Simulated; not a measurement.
# Sr7N: what a guessed cell relaxes into, part 2 of 3

Where does this trial cell of Sr7N go when cell and atoms are let free?

DFT PBE, scalar-relativistic, plane waves, PAW. Earlier steps stand in the parts before.

## Step 4: Coarse relaxation

Contents of input.yaml:

```yaml
crystal:
  lattice:
    - [-3.84976805, 3.84976805, 3.84976805]
    - [3.84976805, -3.84976805, 3.84976805]
    - [3.84976805, 3.84976805, -3.84976805]
  atoms:
    - { symbol: Sr, position: [0.0, 0.5, 0.5] }
    - { symbol: Sr, position: [0.5, 0.5, 0.0] }
    - { symbol: Sr, position: [0.5, 0.0, 0.5] }
    - { symbol: Sr, position: [0.0, 0.0, 0.5] }
    - { symbol: Sr, position: [0.0, 0.5, 0.0] }
    - { symbol: Sr, position: [0.5, 0.0, 0.0] }
    - { symbol: Sr, position: [0.5, 0.5, 0.5] }
    - { symbol: "N", position: [0.0, 0.0, 0.0] }
basis:
  ecutwfc: 420
kpoints:
  mp_grid: { grid: [4, 4, 4] }
hamiltonian:
  xc: pbe
scf:
  occupations: { method: gaussian, width: 0.1 }
  lower_state_search: "off"
output:
  forces: true
  stress: true
  eigenvalues: true
relax:
  adjacent_minimum: "off"
  f_tol: 0.04
  max_steps: 70
  cell: { stress_tol: 0.4 }
```

Run with:

```bash
> dft run input.yaml --threads 1 --pin off --max-ram 2560MiB --backend cpu --events-out ev --progress --plain --runs-dir out
```

The program printed:

```text
Warning: RAYON_NUM_THREADS=1 ignored (pool sized by the plan → 1); use --threads N
Engine: dft, x86_64-unknown-linux-gnu
Pseudopotentials: kind: paw
Pseudopotential: Sr, paw, valence charge 10, recommended cutoff 420 eV (normal), Sr.paw
Pseudopotential: N, paw, valence charge 5, recommended cutoff 420 eV (normal), N.paw
Functional definition: PBE
  parameter kappa = 0.804
  parameter beta = 0.06672455060314922
  exchange = pbe_x(kappa = kappa, mu = beta*pi^2/3)
  correlation = pbe_c(beta = beta)
Crystal: 8 atoms, lattice volume = 228.225 Å³
Basis set: ecut = 420 eV, 4417 PW (Γ), exchange–correlation on 90×90×90 points (8 copies of the dense FFT grid, shifted against one another)
Bands: 46, of which v1, the nominal top of the filled ones, is band 38 counted from 1 (37 counted from 0)
Symmetry: 48 space group operations
Space group: Im-3m (ITA 229), of the structure as read, at distance tolerance 6.1e-5 Å
k-points: 8 of 64
Non-local potential: Sr, projectors of the file, l = 0: 3, l = 1: 2, l = 2: 2
Non-local potential: N, projectors of the file, l = 0: 2, l = 1: 2, l = 2: 1
PAW form: soft (Blöchl's): semilocal exchange-correlation on the pseudo side does not see the compensation charge
PAW one-centre angular grid: Sr, 110 points (default); XC on 64 Gauss nodes
PAW one-centre angular grid: N, 110 points (default); XC on 64 Gauss nodes
Initial density: superposition of atomic densities (neutral atoms: chi_scale 0, normalization atom), corrected by the library's trained network
Initial wavefunctions: pseudopotential atomic-orbital guess
Functional: x = pbe(κ = 0.804, μ = 0.2195149727645171), c = pbe(β = 0.06672455060314922)
SCF iter   1: F=—  HF=-25185.393244 eV  |F-HF|=—  |Δ(HF+E_count)|=         —  Δρ=4.51e-3  dr2=9.15e-2  ethr=1.77e-3  ⟨swp⟩=12.5  Hψ=2342  notcnv=0
preconditioner: auto → Kerker (q_TF=auto, 2.266 Å⁻¹)  [metal: Δε(μ)=0.064 eV  Ē_g=14.084 eV  σ=0.100 eV  W_gap=0.33  n_scr=42 (ndim 8)  ℏωp=19.2 eV  f_vac=0.000  D(μ)=8.57/eV (n_scr^D=78)]
SCF iter   2: F=—  HF=-25185.388805 eV  |F-HF|=—  |Δ(HF+E_count)|=   4.44e-3  Δρ=3.26e-3  dr2=6.92e-2  ethr=1.22e-4  ⟨swp⟩=2.0  Hψ=518  notcnv=0
SCF iter   3: F=—  HF=-25185.383527 eV  |F-HF|=—  |Δ(HF+E_count)|=   5.28e-3  Δρ=1.68e-3  dr2=2.30e-2  ethr=9.22e-5  ⟨swp⟩=2.0  Hψ=399  notcnv=0
SCF iter   4: F=—  HF=-25185.379338 eV  |F-HF|=—  |Δ(HF+E_count)|=   4.19e-3  Δρ=4.95e-4  dr2=2.14e-3  ethr=3.07e-5  ⟨swp⟩=2.0  Hψ=397  notcnv=0
SCF iter   5: F=—  HF=-25185.378993 eV  |F-HF|=—  |Δ(HF+E_count)|=   3.46e-4  Δρ=1.23e-4  dr2=5.23e-5  ethr=2.86e-6  ⟨swp⟩=2.8  Hψ=603  notcnv=0
SCF iter   6: F=—  HF=-25185.378719 eV  |F-HF|=—  |Δ(HF+E_count)|=   2.74e-4  Δρ=3.07e-5  dr2=2.08e-6  ethr=6.97e-8  ⟨swp⟩=2.4  Hψ=631  notcnv=0  defer=1
SCF iter   7: F=—  HF=-25185.378719 eV  |F-HF|=—  |Δ(HF+E_count)|=   2.50e-7  Δρ=7.34e-6  dr2=1.35e-7  ethr=2.78e-9  ⟨swp⟩=2.0  Hψ=491  notcnv=0  defer=1
SCF iter   8: F=-25185.378719 eV  HF=-25185.378719 eV  |F-HF|=2.06e-9  |Δ(HF+E_count)|=   5.96e-8  Δρ=1.40e-6  dr2=4.15e-9  ethr=1.33e-10  ⟨swp⟩=12.4  Hψ=1860  notcnv=0
SCF 1 converged in 8 iterations: F = -25185.378719 eV  dr2 = 4.15e-9
relax step   1: F+E_penalty+E_count = -25185.37871887 eV  Δ(F+E_penalty+E_count) = +0.000e0 eV  max|allowed force component| = 5.014e-29 eV/Å  Δτ_max = 0.0000 Å  P = +11.348 GPa  Ω = 228.225 Å³  (8 SCF iters, dr2 threshold 1.00e-7 eV, accepted)
Crystal: 8 atoms, lattice volume = 263.257 Å³
Basis set: ecut = 420 eV, 5233 PW (Γ), exchange–correlation on 90×90×90 points (8 copies of the dense FFT grid, shifted against one another)
Initial density: handed on by an earlier stage of this run
Initial wavefunctions: those handed on with the density
SCF iter   1: F=—  HF=-25187.615688 eV  |F-HF|=—  |Δ(HF+E_count)|=         —  Δρ=1.99e-2  dr2=2.54e0  ethr=3.10e-3  ⟨swp⟩=7.5  Hψ=1305  notcnv=0
preconditioner: auto → Kerker (q_TF=auto, 2.213 Å⁻¹)  [metal: Δε(μ)=0.011 eV  Ē_g=2.274 eV  σ=0.100 eV  W_gap=0.06  n_scr=54 (ndim 8)  ℏωp=9.4 eV  f_vac=0.000  D(μ)=9.34/eV (n_scr^D=78)]
SCF iter   2: F=—  HF=-25187.513327 eV  |F-HF|=—  |Δ(HF+E_count)|=   1.02e-1  Δρ=2.12e-2  dr2=1.59e0  ethr=3.10e-3  ⟨swp⟩=2.4  Hψ=543  notcnv=0  defer=4
SCF iter   3: F=—  HF=-25187.355129 eV  |F-HF|=—  |Δ(HF+E_count)|=   1.58e-1  Δρ=4.09e-3  dr2=1.79e-1  ethr=2.12e-3  ⟨swp⟩=2.0  Hψ=443  notcnv=0  defer=5
SCF iter   4: F=—  HF=-25187.310004 eV  |F-HF|=—  |Δ(HF+E_count)|=   4.51e-2  Δρ=2.81e-3  dr2=3.58e-2  ethr=2.38e-4  ⟨swp⟩=1.6  Hψ=422  notcnv=0  defer=10
SCF iter   5: F=—  HF=-25187.303350 eV  |F-HF|=—  |Δ(HF+E_count)|=   6.65e-3  Δρ=8.17e-4  dr2=6.39e-3  ethr=4.78e-5  ⟨swp⟩=2.0  Hψ=465  notcnv=0  defer=12
SCF iter   6: F=—  HF=-25187.302566 eV  |F-HF|=—  |Δ(HF+E_count)|=   7.84e-4  Δρ=1.62e-4  dr2=8.65e-5  ethr=8.52e-6  ⟨swp⟩=2.0  Hψ=411  notcnv=0  defer=12
SCF iter   7: F=—  HF=-25187.302374 eV  |F-HF|=—  |Δ(HF+E_count)|=   1.92e-4  Δρ=7.92e-5  dr2=2.14e-5  ethr=1.15e-7  ⟨swp⟩=2.6  Hψ=623  notcnv=0  defer=12
SCF iter   8: F=-25187.302371 eV  HF=-25187.302371 eV  |F-HF|=3.10e-7  |Δ(HF+E_count)|=   2.71e-6  Δρ=1.32e-5  dr2=5.67e-7  ethr=1.07e-9  ⟨swp⟩=11.8  Hψ=2321  notcnv=0
SCF 2 converged in 8 iterations: F = -25187.302371 eV  dr2 = 5.67e-7
relax step   2: F+E_penalty+E_count = -25187.30237063 eV  Δ(F+E_penalty+E_count) = -1.924e0 eV  max|allowed force component| = 1.135e-29 eV/Å  Δτ_max = 0.0000 Å  P = +6.560 GPa  Ω = 263.257 Å³  energy of the carried Pulay correction = -8.475e-3 eV  (8 SCF iters, dr2 threshold 8.00e-7 eV, accepted)
Crystal: 8 atoms, lattice volume = 301.701 Å³
Basis set: ecut = 420 eV, 5895 PW (Γ), exchange–correlation on 90×90×90 points (8 copies of the dense FFT grid, shifted against one another)
SCF iter   1: F=—  HF=-25188.704894 eV  |F-HF|=—  |Δ(HF+E_count)|=         —  Δρ=1.97e-2  dr2=2.98e0  ethr=3.10e-3  ⟨swp⟩=7.6  Hψ=1301  notcnv=0
preconditioner: auto → Kerker (q_TF=auto, 2.163 Å⁻¹)  [metal: Δε(μ)=0.063 eV  Ē_g=2.140 eV  σ=0.100 eV  W_gap=0.34  n_scr=54 (ndim 8)  ℏωp=8.8 eV  f_vac=0.000  D(μ)=8.97/eV (n_scr^D=54)]
SCF iter   2: F=—  HF=-25188.446678 eV  |F-HF|=—  |Δ(HF+E_count)|=   2.58e-1  Δρ=3.89e-3  dr2=2.02e-1  ethr=3.10e-3  ⟨swp⟩=1.5  Hψ=437  notcnv=0  defer=3
SCF iter   3: F=—  HF=-25188.425648 eV  |F-HF|=—  |Δ(HF+E_count)|=   2.10e-2  Δρ=2.70e-3  dr2=8.56e-2  ethr=2.69e-4  ⟨swp⟩=1.8  Hψ=383  notcnv=0  defer=7
SCF iter   4: F=—  HF=-25188.401040 eV  |F-HF|=—  |Δ(HF+E_count)|=   2.46e-2  Δρ=1.49e-3  dr2=1.44e-2  ethr=1.14e-4  ⟨swp⟩=2.0  Hψ=436  notcnv=0  defer=7
SCF iter   5: F=—  HF=-25188.400676 eV  |F-HF|=—  |Δ(HF+E_count)|=   3.63e-4  Δρ=1.18e-3  dr2=8.40e-3  ethr=1.92e-5  ⟨swp⟩=2.0  Hψ=413  notcnv=0  defer=7
SCF iter   6: F=—  HF=-25188.400184 eV  |F-HF|=—  |Δ(HF+E_count)|=   4.92e-4  Δρ=2.78e-4  dr2=3.93e-4  ethr=1.12e-5  ⟨swp⟩=2.0  Hψ=400  notcnv=0  defer=7
SCF iter   7: F=—  HF=-25188.399942 eV  |F-HF|=—  |Δ(HF+E_count)|=   2.42e-4  Δρ=3.58e-5  dr2=5.19e-6  ethr=5.24e-7  ⟨swp⟩=2.0  Hψ=413  notcnv=0  defer=12
SCF iter   8: F=-25188.399943 eV  HF=-25188.399944 eV  |F-HF|=2.83e-7  |Δ(HF+E_count)|=   1.65e-6  Δρ=9.79e-6  dr2=5.81e-7  ethr=1.07e-9  ⟨swp⟩=13.1  Hψ=1863  notcnv=0
SCF 3 converged in 8 iterations: F = -25188.399943 eV  dr2 = 5.81e-7
relax step   3: F+E_penalty+E_count = -25188.39994326 eV  Δ(F+E_penalty+E_count) = -1.098e0 eV  max|allowed force component| = 8.850e-30 eV/Å  Δτ_max = 0.0000 Å  P = +2.919 GPa  Ω = 301.701 Å³  energy of the carried Pulay correction = -1.650e-2 eV  (8 SCF iters, dr2 threshold 8.00e-7 eV, accepted)
[... 13 lines left out ...]
relax step   4: F+E_penalty+E_count = -25188.78730845 eV  Δ(F+E_penalty+E_count) = -3.874e-1 eV  max|allowed force component| = 8.147e-29 eV/Å  Δτ_max = 0.0000 Å  P = +0.418 GPa  Ω = 341.549 Å³  energy of the carried Pulay correction = -2.370e-2 eV  (9 SCF iters, dr2 threshold 8.00e-7 eV, accepted)
[... 12 lines left out ...]
relax step   5: F+E_penalty+E_count = -25188.79680677 eV  Δ(F+E_penalty+E_count) = -9.498e-3 eV  max|allowed force component| = 5.247e-29 eV/Å  Δτ_max = 0.0000 Å  P = +0.035 GPa  Ω = 349.248 Å³  energy of the carried Pulay correction = -2.498e-2 eV  (6 SCF iters, dr2 threshold 4.36e-7 eV, accepted)
[... 12 lines left out ...]
relax step   6: F+E_penalty+E_count = -25188.95701698 eV  Δ(F+E_penalty+E_count) = -1.602e-1 eV  max|allowed force component| = 4.530e-29 eV/Å  Δτ_max = 0.0000 Å  P = +0.481 GPa  Ω = 349.248 Å³  stress off target by 4.81e-1 GPa  SCF on the basis re-selected at this cell (its energy is not comparable with the rows above)  (7 SCF iters)
[... 12 lines left out ...]
relax step   7: F+E_penalty+E_count = -25188.97246831 eV  Δ(F+E_penalty+E_count) = -1.545e-2 eV  max|allowed force component| = 1.392e-29 eV/Å  Δτ_max = 0.0000 Å  P = +0.085 GPa  Ω = 359.204 Å³  energy of the carried Pulay correction = -1.902e-3 eV  (6 SCF iters, dr2 threshold 5.79e-7 eV, accepted)
iter 1 solved again at ethr=3.49e-7 eV; its pass at ethr=3.10e-3 eV (dr2=2.62e-4 eV) is discarded
SCF iter   1: F=—  HF=-25188.974558 eV  |F-HF|=—  |Δ(HF+E_count)|=         —  Δρ=4.46e-5  dr2=5.13e-6  ethr=3.49e-7  ⟨swp⟩=5.1  Hψ=3475  notcnv=0
preconditioner: auto → Kerker (q_TF=auto, 2.101 Å⁻¹)  [metal: Δε(μ)=0.054 eV  Ē_g=1.850 eV  σ=0.100 eV  W_gap=0.28  n_scr=54 (ndim 8)  ℏωp=8.1 eV  f_vac=0.000  D(μ)=5.18/eV (n_scr^D=18)]
SCF iter   2: F=—  HF=-25188.974429 eV  |F-HF|=—  |Δ(HF+E_count)|=   1.29e-4  Δρ=1.97e-5  dr2=4.38e-7  ethr=6.84e-9  ⟨swp⟩=2.2  Hψ=515  notcnv=0
SCF iter   3: F=—  HF=-25188.974430 eV  |F-HF|=—  |Δ(HF+E_count)|=   1.25e-6  Δρ=9.08e-6  dr2=1.47e-7  ethr=5.83e-10  ⟨swp⟩=2.0  Hψ=442  notcnv=0
SCF iter   4: F=—  HF=-25188.974431 eV  |F-HF|=—  |Δ(HF+E_count)|=   2.97e-7  Δρ=2.75e-6  dr2=3.12e-8  ethr=1.96e-10  ⟨swp⟩=2.0  Hψ=442  notcnv=0
iter 5 did not close the SCF: its close was put off for the readings that it lacked (scf_convergence_deferred on its scf_iter line)
SCF iter   5: F=-25188.974431 eV  HF=-25188.974431 eV  |F-HF|=1.47e-9  |Δ(HF+E_count)|=   1.95e-8  Δρ=5.68e-7  dr2=2.35e-9  ethr=4.16e-11  ⟨swp⟩=2.0  Hψ=446  notcnv=0
SCF iter   6: F=-25188.974431 eV  HF=-25188.974431 eV  |F-HF|=1.93e-10  |Δ(HF+E_count)|=  3.27e-11  Δρ=1.84e-7  dr2=2.45e-10  ethr=3.13e-12  ⟨swp⟩=3.0  Hψ=1339  notcnv=0
SCF 8 converged in 6 iterations: F = -25188.974431 eV  dr2 = 2.45e-10
relax step   8: F+E_penalty+E_count = -25188.97443062 eV  Δ(F+E_penalty+E_count) = -1.962e-3 eV  max|allowed force component| = 7.993e-30 eV/Å  Δτ_max = 0.0000 Å  P = +0.086 GPa  Ω = 359.204 Å³  stress off target by 8.61e-2 GPa  SCF on the basis re-selected at this cell (its energy is not comparable with the rows above)  (6 SCF iters)
basis re-selected at this cell: Δ(F+E_penalty+E_count) = -1.962e-3 eV, ΔP = +0.001 GPa vs the last step (what re-selecting the basis moved, of the pressure what is left beyond the Pulay correction that the steps carried, after the strain that the cell walked since its last selection, with what the two solves' SCF thresholds leave and, on support functions, any second-order correction that the steps lacked; it is no measure of the basis error at this ecutwfc). This SCF's stress stands 8.61e-2 GPa from its target on what of the cell is left free (relax.cell.stress_tol is 4.00e-1 GPa) and its largest allowed force component is 7.99e-30 eV/Å (relax.f_tol is 4.00e-2 eV/Å): within both
SCF converged after 6 iterations
Free energy (F): -25188.974431 eV
Harris-Foulkes:  -25188.974431 eV  (|F-HF|=1.93e-10)
Internal energy: -25188.948546 eV  (E = F + TS)
E sigma→0 (E₀):  -25188.961488 eV
Entropy (-TS):   -0.025885 eV (-3.236 meV/atom)
Fermi energy:    5.437020 eV
--- Per-component energies (eV) ---
  E_band       = -909.126285
  E_kinetic    = 1814.872722
  E_local      = -5410.844035  (includes V_loc(G=0)·N_el)
  E_nonlocal   = 1466.514346
  E_hartree    = 1356.434812
  E_xc         = -1258.595868
  E_vxc        = -1190.914449  (∫ρ·V_xc dr)
  E_paw        = -18988.416443  (= ΣΔE_a)
  E_vpaw       = -301.624942  (= ΣTr[D̂ρ^β])
  E_aug_tail   = 0.000070  (compensation charges beyond the density's cutoff)
  E_ewald      = -4168.914149
  E_smearing   = -0.025885  (= −TS)
  E_closure    = 0.000000  (closes the sum)
  Σ components = -25188.974431   (vs F -25188.974431, Δ=0.00e0)
--- Forces (eV/Å), atoms counted from 1 ---
  atom   1  Sr     0.00000000    -0.00000000     0.00000000
  atom   2  Sr     0.00000000     0.00000000    -0.00000000
  atom   3  Sr     0.00000000     0.00000000     0.00000000
  atom   4  Sr     0.00000000     0.00000000     0.00000000
  atom   5  Sr     0.00000000     0.00000000     0.00000000
  atom   6  Sr     0.00000000     0.00000000    -0.00000000
  atom   7  Sr     0.00000000    -0.00000000     0.00000000
  atom   8  N      0.00000000     0.00000000     0.00000000
  max |Σ_I F_I| component: 8.08e-29 eV/Å
--- Stress (GPa, compression-positive) ---
        0.086079      -0.000000       0.000000
        0.000000       0.086079       0.000000
       -0.000000      -0.000000       0.086079
  P = ⅓ Tr σ = 0.0861 GPa (0.861 kbar)
--- Band table (eV; the first three rows and the last of 8) ---
  k-point 0: bands = ["-30.9123", "-30.8975", "-30.8975", "-30.8975", "-30.8262", "-30.8262", "-30.8199", "-13.0905", "-13.0905", "-13.0905", "-13.0805", "-13.0805", "-13.0805", "-12.9212", "-12.9212", "-12.9212", "-12.8684", "-12.8684", "-12.8459", "-12.7880", "-12.7880", "-12.7880", "-12.7084", "-12.7084", "-12.7084", "-12.6886", "-12.6886", "-12.6886", "-5.6674", "2.0116", "4.5080", "4.5080", "4.6628", "4.6628", "4.6628", "4.8912", "4.8912", "4.8912", "5.6974", "5.6974", "6.0424", "6.1286", "6.1286", "6.1286", "6.6772", "6.6772"]
  k-point 1: bands = ["-30.9092", "-30.8984", "-30.8975", "-30.8975", "-30.8265", "-30.8262", "-30.8219", "-13.0761", "-13.0662", "-13.0592", "-13.0589", "-13.0557", "-13.0368", "-12.9229", "-12.9099", "-12.9086", "-12.8807", "-12.8758", "-12.8524", "-12.8164", "-12.8029", "-12.7984", "-12.7550", "-12.7223", "-12.7155", "-12.7100", "-12.7092", "-12.6961", "-5.6640", "2.2890", "4.0557", "4.4607", "4.4706", "4.7376", "4.7516", "4.9426", "5.1073", "5.2422", "5.7773", "5.8337", "6.0741", "6.1184", "6.1618", "6.3624", "6.6850", "6.7401"]
  k-point 2: bands = ["-30.9036", "-30.9018", "-30.8975", "-30.8975", "-30.8262", "-30.8256", "-30.8250", "-13.0648", "-13.0478", "-13.0294", "-13.0218", "-13.0151", "-12.9228", "-12.9170", "-12.9082", "-12.9054", "-12.9019", "-12.8823", "-12.8748", "-12.8620", "-12.8586", "-12.8064", "-12.8036", "-12.7402", "-12.7388", "-12.7316", "-12.7105", "-12.7007", "-5.6606", "2.8271", "3.3648", "4.3553", "4.4208", "4.8162", "4.8840", "5.0754", "5.4370", "5.6002", "5.6543", "5.7155", "6.1341", "6.2078", "6.4875", "6.5946", "6.7719", "6.8250"]
  k-point 7: bands = ["-30.8999", "-30.8999", "-30.8999", "-30.8951", "-30.8288", "-30.8288", "-30.8250", "-12.9498", "-12.9498", "-12.9350", "-12.9350", "-12.9350", "-12.9283", "-12.9283", "-12.9283", "-12.9207", "-12.8749", "-12.8749", "-12.8749", "-12.8569", "-12.8569", "-12.8569", "-12.8452", "-12.8452", "-12.8452", "-12.7759", "-12.7759", "-12.7759", "-5.6555", "3.7845", "3.7845", "3.7845", "3.9066", "3.9066", "5.1754", "5.1754", "5.1754", "5.5735", "6.2467", "6.2467", "6.2467", "6.6623", "6.8304", "6.8304", "6.8304", "6.8712"]
--- Relaxed structure (6 steps of the walk, 6 accepted, 2 SCFs on fresh bases) ---
  F+E_penalty+E_count = -25188.97443062 eV   max|allowed force component| = 7.993e-30 eV/Å   (the final SCF, on the basis selected at the relaxed cell)
  cell:  # Å, volume = 359.2038 Å³
    - [-4.478098444572562, 4.478098444572562, 4.478098444572562]
    - [4.478098444572562, -4.478098444572562, 4.478098444572562]
    - [4.478098444572562, 4.478098444572562, -4.478098444572562]
  atoms:
    - { symbol: Sr, position: [-3.861186130193853e-34, 0.5, 0.5] }
    - { symbol: Sr, position: [0.5, 0.5, -2.883594763064425e-34] }
    - { symbol: Sr, position: [0.5, -3.1106922908769155e-34, 0.5] }
    - { symbol: Sr, position: [0.0, 0.0, 0.5] }
    - { symbol: Sr, position: [0.0, 0.5, 0.0] }
    - { symbol: Sr, position: [0.5, 0.0, 0.0] }
    - { symbol: Sr, position: [0.5, 0.5, 0.5] }
    - { symbol: N, position: [2.9443073053517397e-35, 2.391923987884923e-34, 1.4565201625558037e-34] }
```

Run time: 15 s. Hardware: 1 thread of AMD EPYC 9R45 (Zen 5), shared host; peak memory 0.59 GiB.

The steps of the relaxation:

| step | E - E(step 1) (eV/cell) | largest force component (eV/Å) | pressure (GPa) | volume (Å³) |
| --- | --- | --- | --- | --- |
| 1 | 0.0000 | 0.0000 | 11.35 | 228.23 |
| 2 | -1.9237 | 0.0000 | 6.56 | 263.26 |
| 3 | -3.0212 | 0.0000 | 2.92 | 301.70 |
| 4 | -3.4086 | 0.0000 | 0.42 | 341.55 |
| 5 | -3.4181 | 0.0000 | 0.04 | 349.25 |
| 6 | -3.5783 | 0.0000 | 0.48 | 349.25 |
| 7 | -3.5937 | 0.0000 | 0.09 | 359.20 |
| 8 | -3.5957 | 0.0000 | 0.09 | 359.20 |

Step 1 is the start. Steps 6, 8 each repeat the geometry before them on a plane-wave basis chosen anew, so the energy can jump there without any move.

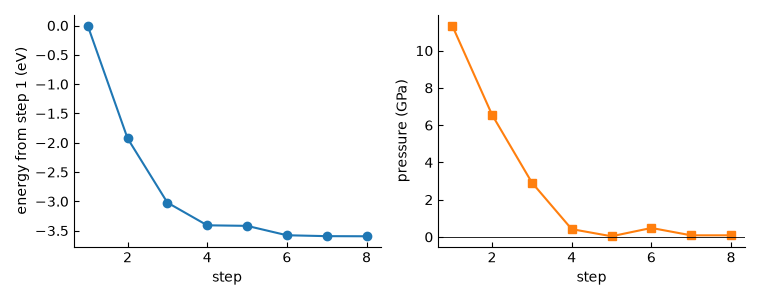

Energy and pressure along the relaxation.

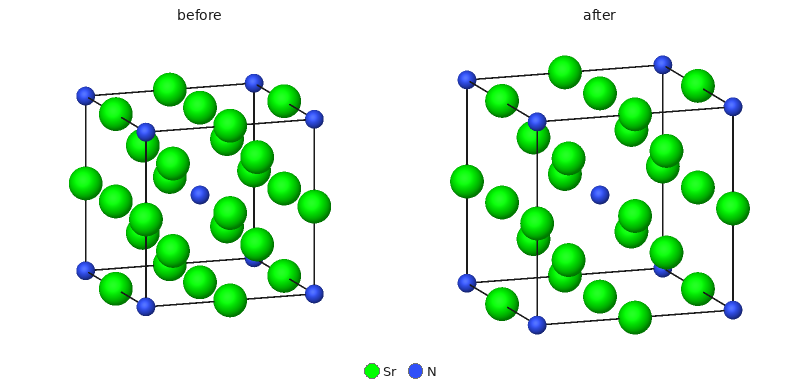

Before and after, at one scale.

Lengths and angles in the start's conventional setting:

|  | before | after | change |
| --- | --- | --- | --- |
| a (Å) | 7.700 | 8.956 | +16.3 % |
| b (Å) | 7.700 | 8.956 | +16.3 % |
| c (Å) | 7.700 | 8.956 | +16.3 % |
| volume (Å³/atom) | 28.53 | 44.90 | +57.4 % |
| shortest distance (Å) | 3.334 | 3.878 | +16.3 % |
| space group (0.01 Å) | Im-3m | Im-3m | same |

Forces and stress were held to the start's 48 operations: a distortion of lower symmetry was not tested.

## Step 5: Spin check on a coarse mesh

Contents of input.yaml:

```yaml
crystal:
  lattice:
    - [-4.4780984446, 4.4780984446, 4.4780984446]
    - [4.4780984446, -4.4780984446, 4.4780984446]
    - [4.4780984446, 4.4780984446, -4.4780984446]
  atoms:
    - { symbol: Sr, position: [0.0, 0.5, 0.5] }
    - { symbol: Sr, position: [0.5, 0.5, 0.0] }
    - { symbol: Sr, position: [0.5, 0.0, 0.5] }
    - { symbol: Sr, position: [0.0, 0.0, 0.5] }
    - { symbol: Sr, position: [0.0, 0.5, 0.0] }
    - { symbol: Sr, position: [0.5, 0.0, 0.0] }
    - { symbol: Sr, position: [0.5, 0.5, 0.5] }
    - { symbol: "N", position: [0.0, 0.0, 0.0], spin: 1.0 }
basis:
  ecutwfc: 420
kpoints:
  mp_grid: { grid: [4, 4, 4] }
hamiltonian:
  xc: pbe
scf:
  occupations: { method: gaussian, width: 0.1 }
  lower_state_search: "off"
output:
  forces: true
  stress: true
  eigenvalues: true
  populations: true
magnetization:
  spin_polarized: true
```

Run with:

```bash
> dft run input.yaml --threads 1 --pin off --max-ram 2560MiB --backend cpu --events-out ev --progress --plain --runs-dir out
```

The program printed, shortened:

```text
[...]
SCF converged after 20 iterations
Magnetization: 0.4226 μB (37.7113 up, 37.2887 down)
Absolute magnetization: 1.3178 μB (∫|ρ↑−ρ↓|, with the PAW one-centre terms)
Spin contamination: 0.1733 ħ² per cell (⟨S²⟩ above its minimum at these occupations)
[...]
Free energy (F): -25188.981957 eV
[...]
E sigma→0 (E₀):  -25188.968784 eV
Entropy (-TS):   -0.026346 eV (-3.293 meV/atom)
Fermi energy:    5.490167 eV
[...]
  P = ⅓ Tr σ = 0.2264 GPa (2.264 kbar)
--- Band table (eV; the first three rows and the last of 16) ---
[...]
--- Löwdin populations: 8 sites ---
  site symbol       q [e]    m [muB]
     0     Sr      9.3639    -0.0316
     1     Sr      9.3639    -0.0316
     2     Sr      9.3639    -0.0316
     3     Sr      9.3589    -0.0090
     4     Sr      9.3589    -0.0090
     5     Sr      9.3589    -0.0090
     6     Sr      9.3589    -0.0090
     7      N      6.1787     0.7650
  spilling = 0.043918 (of n_electrons = 75.000000)
```

Run time: 9 s. Hardware: 1 thread of AMD EPYC 9R45 (Zen 5), shared host; peak memory 0.71 GiB.

Per atom:

| atom | moment in the atom's sphere (μB) | Löwdin electrons |
| --- | --- | --- |
| Sr1 | -0.01 | 9.36 |
| Sr2 | -0.01 | 9.36 |
| Sr3 | -0.01 | 9.36 |
| Sr4 | -0.02 | 9.36 |
| Sr5 | -0.02 | 9.36 |
| Sr6 | -0.02 | 9.36 |
| Sr7 | -0.02 | 9.36 |
| N8 | 0.73 | 6.18 |

The Löwdin counts miss 3.29 of the 75 electrons, which the atomic orbitals do not span, so they are no charges.

The same cell is solved with trial moments on N. The largest site moment that stays is 0.73 μB and the cell's total 0.42 μB. The workflow keeps spin only above 0.25 μB on a site, so spin is kept from here on.

(Part 2 of 3 ends here.)
